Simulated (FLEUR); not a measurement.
**Energy of Si along an even scaling of the cell**

System: Si (1 atom in the cell).
Method: Kohn-Sham DFT of a periodic cell, PBEsol, all-electron, no spin polarisation (FLEUR MaX-R8.1 (later development tree)).

The 7 runs differ only in the geometry, by an even scaling of the cell at fixed fractional positions. The structure derives from a Materials Project entry.

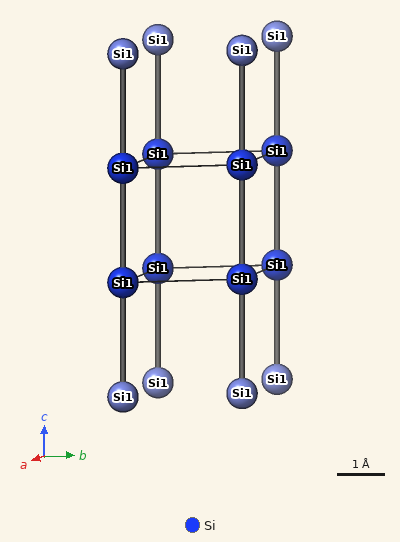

Figure 1. The structure of run 4 (ball-and-stick view of the cell of the calculation, seen slightly off an axis; neighbours outside the cell are drawn fainter; atoms are numbered from 1 in the order of the input). An atom can appear more than once, as a periodic image.

**Input of run 4**
```
<?xml version="1.0" encoding="UTF-8" standalone="no"?>
<fleurInput fleurInputVersion="0.39">
   <comment>
      Si                                                                                                  
   </comment>
   <calculationSetup>
      <cutoffs Kmax="4.64" Gmax="14.4" GmaxXC="14.4" numbands="0"/>
      <scfLoop itmax="60" minDistance="0.00001" maxIterBroyd="15" imix="Anderson" alpha="0.05" precondParam="0.0" spinf="2.0" sdNocoIR="T"/>
      <coreElectrons ctail="T" frcor="F" kcrel="0" coretail_lmax="0"/>
      <xcFunctional name="PBEs" relativisticCorrections="F"/>
      <magnetism jspins="1"/>
      <soc l_soc="F" theta="0.0" phi="0.0" spav="F"/>
      <expertModes spex="0" secvar="F"/>
      <geometryOptimization l_f="T" forcealpha="1.0" forcemix="BFGS" epsdisp="0.0005" epsforce="0.0002"/>
      <ldaU l_linMix="F" mixParam="0.05" spinf="1.0"/>
   </calculationSetup>
   <cell>
      <bzIntegration valenceElectrons="12.0" mode="hist" fermiSmearingEnergy="0.00183747">
         <kPointListSelection listName="default-1"/>
         <!-- k-points included here -->
         <xi:include xmlns:xi="http://www.w3.org/2001/XInclude" href="kpts.xml"> </xi:include>
      </bzIntegration>
      <!-- symmetry operations included here -->
      <xi:include xmlns:xi="http://www.w3.org/2001/XInclude" href="sym.xml"> </xi:include>
      <bulkLattice scale="1.0">
         <bravaisMatrix>
            <row-1>    4.9521082179493519     0.0000000000000000     0.0000000000000000</row-1>
            <row-2>   -2.4760541090691621     4.2886515190183623     0.0000000000000000</row-2>
            <row-3>    0.0000000000000000     0.0000000000000000     4.6607343233048963</row-3>
         </bravaisMatrix>
      </bulkLattice>
   </cell>
   <atomSpecies>
      <species name="Silicon (Si)" element="Si" atomicNumber="14">
         <mtSphere radius="2.11" gridPoints="715" logIncrement="0.016"/>
         <atomicCutoffs lmax="9" lnonsphr="9"/>
         <electronConfig flipSpins="F">
            <coreConfig>(1s1/2)</coreConfig>
            <valenceConfig>(2s1/2) (2p1/2) (2p3/2) (3s1/2) (3p1/2) (3p3/2)</valenceConfig>
            <stateOccupation state="(3p1/2)" spinUp="0.333333" spinDown="0.333333"/>
            <stateOccupation state="(3p3/2)" spinUp="0.666667" spinDown="0.666667"/>
         </electronConfig>
         <energyParameters s="3" p="3" d="3" f="4"/>
         <lo type="SCLO" l="0" n="2" eDeriv="0"/>
         <lo type="SCLO" l="1" n="2" eDeriv="0"/>
         <lo type="SCLO" l="2" n="3" eDeriv="2"/>
         <lo type="SCLO" l="3" n="4" eDeriv="2"/>
      </species>
   </atomSpecies>
   <atomGroups>
      <atomGroup species="Silicon (Si)">
         <relPos label="                   1">.0000000000 .0000000000 .0000000000</relPos>
         <force calculate="T" relaxXYZ="TTT"/>
      </atomGroup>
   </atomGroups>
   <output dos="F" band="F" slice="F">
      <checks vchk="F" cdinf="F"/>
      <bandDOS minEnergy="-.5*Htr" maxEnergy="0.5*Htr" sigma="0.015" storeEVData="T"/>
      <vacuumDOS vacdos="F" integ="F" star="F" nstars="0" locx1="0.0" locy1="0.0" locx2="0.0" locy2="0.0" nstm="0" tworkf="0.0"/>
      <unfoldingBand unfoldBand="F" supercellX="1" supercellY="1" supercellZ="1"/>
      <plotting iplot="0" polar="F">
         <plot TwoD="T" vec1="  1.0  0.0  0.0" vec2="  0.0  1.0  0.0" vec3="  0.0  0.0  1.0" zero="  0.0  0.0  0.0" file="plot"/>
      </plotting>
      <chargeDensitySlicing numkpt="0" minEigenval="0.0" maxEigenval="0.0" nnne="0" pallst="F"/>
      <specialOutput eonly="F"/>
      <moessbauerParams electricFieldGradient="T" isomerShift="T" coreHyperfine="T" valenceHyperfine="T"/>
      <magneticCircularDichroism mcd="F" energyLo="-10.0" energyUp="0.0"/>
   </output>
  <!-- We include the file relax.xml here to enable relaxations (see documentation) -->
  <xi:include xmlns:xi="http://www.w3.org/2001/XInclude" href="relax.xml"> <xi:fallback/> </xi:include>
</fleurInput>
```

Command:
```bash
inpgen -f crystal.txt -profile fastHighL; fleur_MPI
```

Run 6 has the same physical settings and fractional positions; its lattice vectors (Å) are:
```
   2.655028    0.000000    0.000000
  -1.327514    2.299321    0.000000
   0.000000    0.000000    2.498810
```

**Results, with one run withheld**

| run | volume per atom (Å³) | free energy per atom, from the lowest run given (meV) |
| --- | --- | --- |
| 1 | 13.788 | 25.08 |
| 2 | 14.081 | 11.47 |
| 3 | 14.375 | 3.29 |
| 4 | 14.668 | 0.00 |
| 5 | 14.961 | 1.08 |
| 6 | 15.255 | ? |
| 7 | 15.548 | 14.57 |

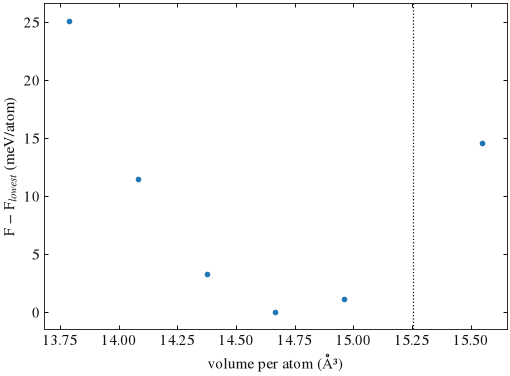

Figure 2. Free energy per atom of the runs given; the dotted line marks run 6.

Fit the runs given and predict run 6.

A cubic polynomial in V^(−2/3) (the Birch–Murnaghan form), fitted to the 6 runs given, misses them by under 0.01 meV per atom. With x = V^(−2/3) − 0.16778 Å⁻², it reads F = 0.76529 + 1244.3 x + 4.3917e+05 x² + 7.0684e+05 x³ (meV per atom). At run 6 it gives 6.08 meV per atom, and the run itself gives 6.08. The fit has its minimum at 14.738 Å³ per atom, where V d²F/dV² gives 117 GPa. Cell shape and fractional positions are held, so this is the stiffness under even scaling; the relaxed bulk modulus wasn't computed.

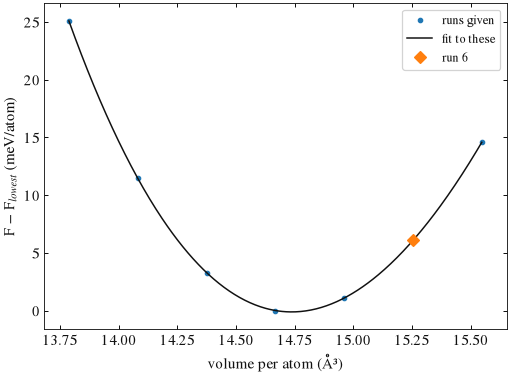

Figure 3. The fit and the withheld run.

**Output (run 6)**
```
Welcome to FLEUR        (www.flapw.de)
      MaX-Release 8.1          (www.max-centre.eu)

 ========== k-point set info ==========
 Selected k-point list: default-1
 k-point list type: mesh
 12 x 12 x 11
 Number of k points: 114

 ------------Calculation Setup---------------------------
 Number of MPI-tasks      :            1
 Number of PE/node        :            1
 Number of OMP-threads    :            1
 Most efficient MPI parallelization for:
           1           2           3           6          19          38          57         114
 Additional eigenvalue parallelization possible
 Number of basis functions:          214
 Approximate size of matrices (H+S) per k-point:         0.001 GB
 --------------------------------------------------------

 Iteration:     1   Distance:       4.53596282 me/bohr^3

 Iteration:     2   Distance:       4.28812603 me/bohr^3

 Iteration:     3   Distance:       0.97903534 me/bohr^3

 Iteration:     4   Distance:       0.20457119 me/bohr^3

 Iteration:     5   Distance:       0.07109761 me/bohr^3

 Iteration:     6   Distance:       0.01159033 me/bohr^3

 Iteration:     7   Distance:       0.01062874 me/bohr^3

 Iteration:     8   Distance:       0.00086450 me/bohr^3

 Iteration:     9   Distance:       0.00014298 me/bohr^3

 Iteration:    10   Distance:       0.00003457 me/bohr^3

 Iteration:    11   Distance:       0.00000436 me/bohr^3

 ********************************************************************
 Run finished successfully
 Stop message:
   all done
 ********************************************************************
```

Wall-clock times: PBEsol equation of state (6 runs), 20 to 23 s each; PBEsol single point, 40 s. They ran on one thread of Intel Xeon Platinum 8259CL (Skylake/Cascade Lake). The times give a sense of scale, and aren't a controlled comparison. The hosts were shared with other jobs, which can slow a run.
